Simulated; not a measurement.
# CH4 (singlet): wave-function methods side by side at distance C1–H3 = 0.972 Å, 6-31G, part 2 of 2

Gaussian basis; 6-31G, core rule «outside noble gas», up to 1 orbitals frozen.

**10. CASSCF and NEVPT2, 2 electrons in 2 orbitals**

in.yaml reads:

```yaml
crystal:
  periodic: [false, false, false]
  atoms:
    - {symbol: C, position_ang: [-0.004283, -0.004251, 0.004266]}
    - {symbol: H, position_ang: [0.623753, 0.625760, 0.633488]}
    - {symbol: H, position_ang: [-0.567689, -0.563331, 0.565324]}
    - {symbol: H, position_ang: [-0.630878, 0.623915, -0.628231]}
    - {symbol: H, position_ang: [0.625855, -0.635694, -0.621409]}
basis:
  gaussian: {orbitals: 6-31G}
correlation: {method: sc_nevpt2, electrons: outside_noble_gas, active_space: {window: {electrons: 2, orbitals: 2}}}
```

The run is started by

```bash
dft run in.yaml --threads 1 --pin off --events-out ev --progress --plain --max-ram 2393MiB
```

What it wrote:

```text
Functional definition: HF
  name "HF"
  cite "Fock, Z. Phys. 61, 126 (1930) doi:10.1007/BF01340294"
  parent pbe
  exchange = exact_x
  correlation = 0
255 factors; integrals over basis functions are off by at most 2.2e-4 eV
mean field evaluation 1: about -1092.3558 eV, gradient 1.7e1 eV
mean field evaluation 2: about -1092.3508 eV, gradient 1.7e1 eV
mean field evaluation 4: about -1093.0835 eV, gradient 1.1e0 eV
mean field evaluation 8: about -1093.0873 eV, gradient 2.1e-7 eV
mean field -1093.08727333 eV, -40.1702163737 hartree, gradient 2.7e-6 eV, S^2 0.000000; 0 other end points of the search recorded, 0 dependent functions left out
reference -1093.08727333 eV, -40.1702163737 hartree; 5, 5 occupied and 12, 12 virtual orbitals, 255 factors
state -1093.51722373 eV, -40.1860167596 hartree
state -1093.51722373 eV, -40.1860167596 hartree; corrected -1095.78161601 eV, -40.2692316409 hartree
Total energy: -1095.78161601 eV, -40.2692316409 hartree
```

It took 0.15 s on 1 thread of Arm Neoverse V1, shared host.

From the report: 4 determinants; active occupations 1.98, 0.02.

**11. CASSCF and MRCISD+Q, 8 electrons in 8 orbitals**

in.yaml: that of step 10 with these lines changed.

```diff
@@ -10,2 +10,2 @@
   gaussian: {orbitals: 6-31G}
-correlation: {method: sc_nevpt2, electrons: outside_noble_gas, active_space: {window: {electrons: 2, orbitals: 2}}}
+correlation: {method: fic_mrcisd_q, electrons: outside_noble_gas, active_space: {window: {electrons: 8, orbitals: 8}, shells: [{species: C, l: s, shell: 2}, {species: C, l: p, shell: 2}, {species: H, l: s, shell: 1}]}}
```

Same command.

What it wrote, shortened:

```text
Functional definition: HF
  name "HF"
  cite "Fock, Z. Phys. 61, 126 (1930) doi:10.1007/BF01340294"
  parent pbe
[...]
395 factors; integrals over basis functions are off by at most 3.5e-8 eV
[...]
mean field -1093.08730319 eV, -40.1702174709 hartree, gradient 2.8e-6 eV, S^2 0.000000; 0 other end points of the search recorded, 0 dependent functions left out
reference -1093.08730319 eV, -40.1702174709 hartree; 5, 5 occupied and 12, 12 virtual orbitals, 395 factors
state -1095.24905590 eV, -40.2496604178 hartree
contracted CI cycle   1: correlation 0.00000000 eV, 0.0000000000 hartree, residual 8.00e0 eV
contracted CI cycle   2: correlation -0.95192423 eV, -0.0349825701 hartree, residual 1.78e0 eV
contracted CI cycle   3: correlation -0.99983543 eV, -0.0367432742 hartree, residual 3.11e-1 eV
contracted CI cycle   4: correlation -1.00120054 eV, -0.0367934410 hartree, residual 6.86e-2 eV
contracted CI cycle   5: correlation -1.00126507 eV, -0.0367958126 hartree, residual 1.42e-2 eV
contracted CI cycle   6: correlation -1.00126754 eV, -0.0367959033 hartree, residual 3.23e-3 eV
contracted CI cycle   7: correlation -1.00126768 eV, -0.0367959084 hartree, residual 6.32e-4 eV
state -1095.24905590 eV, -40.2496604178 hartree; corrected -1096.26719086 eV, -40.2870761876 hartree
Total energy: -1096.26719086 eV, -40.2870761876 hartree
Checks for a lower state left out: starts, orbital_swaps
```

Wall time 3.2 s (1 thread of Arm Neoverse V1, shared host).

From the report: 2,500 determinants; active occupations 1.99, 1.98, 1.98, 1.98, 0.02, 0.02, 0.02, 0.02.

**12. CASSCF and MRCISD+Q(relaxed), 8 electrons in 8 orbitals**

in.yaml: that of step 11 with these lines changed.

```diff
@@ -10,2 +10,2 @@
   gaussian: {orbitals: 6-31G}
-correlation: {method: fic_mrcisd_q, electrons: outside_noble_gas, active_space: {window: {electrons: 8, orbitals: 8}, shells: [{species: C, l: s, shell: 2}, {species: C, l: p, shell: 2}, {species: H, l: s, shell: 1}]}}
+correlation: {method: fic_mrcisd_q_relaxed, electrons: outside_noble_gas, active_space: {window: {electrons: 8, orbitals: 8}, shells: [{species: C, l: s, shell: 2}, {species: C, l: p, shell: 2}, {species: H, l: s, shell: 1}]}}
```

Same command.

What it wrote, shortened:

```text
Functional definition: HF
  name "HF"
  cite "Fock, Z. Phys. 61, 126 (1930) doi:10.1007/BF01340294"
  parent pbe
[...]
395 factors; integrals over basis functions are off by at most 3.5e-8 eV
[...]
mean field -1093.08730319 eV, -40.1702174709 hartree, gradient 2.8e-6 eV, S^2 0.000000; 0 other end points of the search recorded, 0 dependent functions left out
reference -1093.08730319 eV, -40.1702174709 hartree; 5, 5 occupied and 12, 12 virtual orbitals, 395 factors
state -1095.24905590 eV, -40.2496604178 hartree
contracted CI cycle   1: correlation -0.00000000 eV, -0.0000000000 hartree, residual 8.00e0 eV
contracted CI cycle   2: correlation -0.95192423 eV, -0.0349825701 hartree, residual 1.82e0 eV
contracted CI cycle   3: correlation -0.99956515 eV, -0.0367333417 hartree, residual 5.06e-1 eV
contracted CI cycle   4: correlation -1.00275074 eV, -0.0368504101 hartree, residual 1.95e-1 eV
contracted CI cycle   5: correlation -1.00321666 eV, -0.0368675324 hartree, residual 6.77e-2 eV
contracted CI cycle   6: correlation -1.00327385 eV, -0.0368696339 hartree, residual 2.20e-2 eV
contracted CI cycle   7: correlation -1.00327933 eV, -0.0368698355 hartree, residual 6.86e-3 eV
contracted CI cycle   8: correlation -1.00328000 eV, -0.0368698598 hartree, residual 2.32e-3 eV
contracted CI cycle   9: correlation -1.00328007 eV, -0.0368698624 hartree, residual 7.21e-4 eV
state -1095.24905590 eV, -40.2496604178 hartree; corrected -1096.26926289 eV, -40.2871523331 hartree
Total energy: -1096.26926289 eV, -40.2871523331 hartree
Checks for a lower state left out: starts, orbital_swaps
```

Wall time 3.5 s (1 thread of Arm Neoverse V1, shared host).

From the report: 2,500 determinants; active occupations 1.99, 1.98, 1.98, 1.98, 0.02, 0.02, 0.02, 0.02.

**13. CASSCF and NEVPT2, 8 electrons in 8 orbitals**

in.yaml: that of step 12 with these lines changed.

```diff
@@ -10,2 +10,2 @@
   gaussian: {orbitals: 6-31G}
-correlation: {method: fic_mrcisd_q_relaxed, electrons: outside_noble_gas, active_space: {window: {electrons: 8, orbitals: 8}, shells: [{species: C, l: s, shell: 2}, {species: C, l: p, shell: 2}, {species: H, l: s, shell: 1}]}}
+correlation: {method: sc_nevpt2, electrons: outside_noble_gas, active_space: {window: {electrons: 8, orbitals: 8}, shells: [{species: C, l: s, shell: 2}, {species: C, l: p, shell: 2}, {species: H, l: s, shell: 1}]}}
```

Launched as before.

What it wrote:

```text
Functional definition: HF
  name "HF"
  cite "Fock, Z. Phys. 61, 126 (1930) doi:10.1007/BF01340294"
  parent pbe
  exchange = exact_x
  correlation = 0
395 factors; integrals over basis functions are off by at most 3.5e-8 eV
mean field evaluation 1: about -1092.3558 eV, gradient 1.7e1 eV
mean field evaluation 2: about -1092.3508 eV, gradient 1.7e1 eV
mean field evaluation 4: about -1093.0835 eV, gradient 1.1e0 eV
mean field evaluation 8: about -1093.0873 eV, gradient 2.2e-7 eV
mean field -1093.08730319 eV, -40.1702174709 hartree, gradient 2.8e-6 eV, S^2 0.000000; 0 other end points of the search recorded, 0 dependent functions left out
reference -1093.08730319 eV, -40.1702174709 hartree; 5, 5 occupied and 12, 12 virtual orbitals, 395 factors
state -1095.24905590 eV, -40.2496604178 hartree
state -1095.24905590 eV, -40.2496604178 hartree; corrected -1096.02151174 eV, -40.2780476465 hartree
Total energy: -1096.02151174 eV, -40.2780476465 hartree
Checks for a lower state left out: starts, orbital_swaps
```

Wall time 2.5 s (1 thread of Arm Neoverse V1, shared host).

From the report: 2,500 determinants; active occupations 1.99, 1.98, 1.98, 1.98, 0.02, 0.02, 0.02, 0.02.

**14. Full CI**

in.yaml: that of step 13 with these lines changed.

```diff
@@ -10,2 +10,2 @@
   gaussian: {orbitals: 6-31G}
-correlation: {method: sc_nevpt2, electrons: outside_noble_gas, active_space: {window: {electrons: 8, orbitals: 8}, shells: [{species: C, l: s, shell: 2}, {species: C, l: p, shell: 2}, {species: H, l: s, shell: 1}]}}
+correlation: {method: fci, electrons: outside_noble_gas}
```

Same command.

What it wrote:

```text
Functional definition: HF
  name "HF"
  cite "Fock, Z. Phys. 61, 126 (1930) doi:10.1007/BF01340294"
  parent pbe
  exchange = exact_x
  correlation = 0
395 factors; integrals over basis functions are off by at most 3.5e-8 eV
mean field evaluation 1: about -1092.3558 eV, gradient 1.7e1 eV
mean field evaluation 2: about -1092.3508 eV, gradient 1.7e1 eV
mean field evaluation 4: about -1093.0835 eV, gradient 1.1e0 eV
mean field evaluation 8: about -1093.0873 eV, gradient 2.2e-7 eV
mean field -1093.08730319 eV, -40.1702174709 hartree, gradient 2.8e-6 eV, S^2 0.000000; 0 other end points of the search recorded, 0 dependent functions left out
1 core orbitals not correlated: weight in the atoms' cores, before any rotation towards them, 1.000 or more for the frozen orbitals, at most 0.000 for the correlated occupied ones
reference -1093.08730319 eV, -40.1702174709 hartree; 4, 4 occupied and 12, 12 virtual orbitals, 395 factors
state -1096.26542080 eV, -40.2870111391 hartree
Total energy: -1096.26542080 eV, -40.2870111391 hartree
```

It took 4.7 s on 1 thread of Arm Neoverse V1, shared host.

From the report: 1,656,848 determinants, symmetry A'.

**15. Natural occupations**

Natural occupations of the FCI state about the gap (report; correlated orbitals 1 to 10): 1.982, 1.972, 1.968, 1.968, 0.023, 0.023, 0.021, 0.016, 0.007, 0.006. The count of effectively unpaired electrons, Σ n²(2 − n)², is 0.02; a single determinant of this spin has 0.

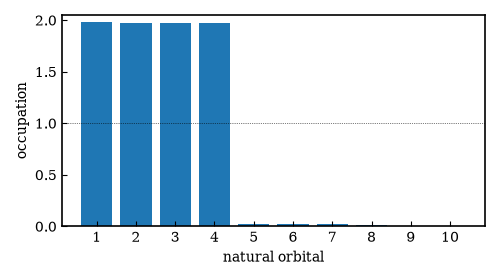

Natural occupations of the FCI state.

**16. The ladder**

The yardstick is full CI for this spin, exact in this basis with these frozen cores. Rows without a time come out of other runs: HF, MP2 and CCSD of CCSD(T), CCSDT of CCSDT(Q), CASSCF and MRCISD of the multireference runs.

Differences are taken before rounding.

| method | energy from the lowest RHF (kJ/mol) | from FCI (kJ/mol) | time |
| --- | --- | --- | --- |
| RHF | 0.0 | +306.6 |  |
| RMP2 | -253.3 | +53.4 |  |
| CISD | -290.8 | +15.8 | 0.36 s |
| RCCSD | -302.0 | +4.7 |  |
| RCCSD(T) | -305.9 | +0.8 | 0.15 s |
| BCCD(T) | -305.9 | +0.8 | 0.21 s |
| RCCSDT | -306.4 | +0.2 |  |
| CISDTQ | -306.2 | +0.4 | 0.69 s |
| RCCSDT(Q) | -306.6 | 0.0 | 0.45 s |
| RCCSDTQ | -306.6 | 0.0 | 2.2 s |
| CASSCF pair | -41.5 | +265.2 |  |
| NEVPT2 pair | -260.0 | +46.7 | 0.15 s |
| MRCISD pair | -294.5 | +12.1 |  |
| MRCISD+Q pair | -305.3 | +1.4 | 0.27 s |
| CASSCF valence | -208.6 | +98.1 |  |
| NEVPT2 valence | -283.1 | +23.5 | 2.5 s |
| MRCISD valence | -305.2 | +1.5 |  |
| MRCISD+Q valence | -306.8 | -0.2 | 3.2 s |
| MRCISD+Q(relaxed) valence | -307.0 | -0.4 | 3.5 s |
| FCI | -306.6 | 0 | 4.7 s |

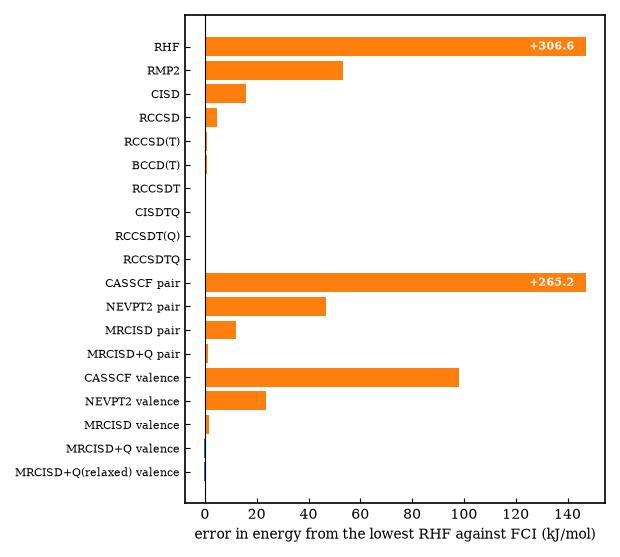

How far each level lands from FCI. Bars with a number in them are cut short.

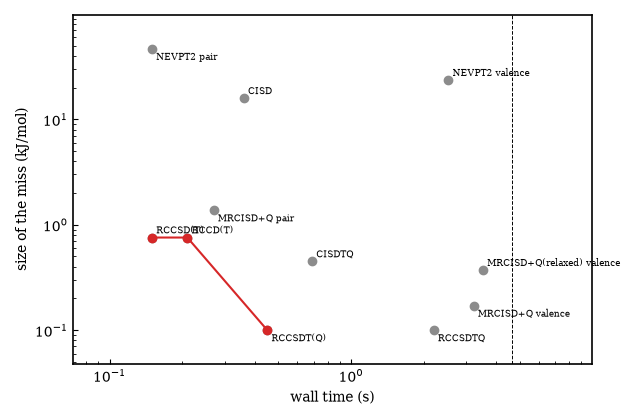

Miss against cost. Red marks the levels that no quicker level drawn beats (of those quicker than the yardstick), and the dashed line is the time of FCI. Misses under 0.1 kJ/mol are drawn at that value. Times are from a shared host. Runs this short are mostly start-up, so their order is noise.

**17. What came out**

The summary covers parts 1 to 2.

```
                         quantity                                                                                                                              value
         FCI below the RHF energy                                                                                                                         -3.1781 eV
                    RMP2 from FCI                                                                                                                       +53.4 kJ/mol
                   RCCSD from FCI                                                                                                                        +4.7 kJ/mol
                RCCSD(T) from FCI                                                                                                                        +0.8 kJ/mol
               RCCSDT(Q) from FCI                                                                                                                         0.0 kJ/mol
             NEVPT2 pair from FCI                                                                                                                       +46.7 kJ/mol
           MRCISD+Q pair from FCI                                                                                                                        +1.4 kJ/mol
          NEVPT2 valence from FCI                                                                                                                       +23.5 kJ/mol
levels within 1 kcal/mol (43 meV)  RCCSD(T), BCCD(T), RCCSDT, CISDTQ, RCCSDT(Q), RCCSDTQ, MRCISD+Q pair, MRCISD valence, MRCISD+Q valence, MRCISD+Q(relaxed) valence
                    T1 diagnostic                                                                                                                              0.004
   effectively unpaired electrons                                                                                                                               0.02
```

RCCSD(T) misses by +0.8 kJ/mol, 0.2 % of the correlation energy. MRCISD+Q(relaxed) valence falls below full CI: the +Q correction isn't variational, and the cores differ from full CI's. One determinant dominates. Of the multireference levels listed MRCISD+Q valence comes nearest in total energy (-0.2 kJ/mol), which doesn't show that its space is the better one. These misses are within one basis, not against nature.
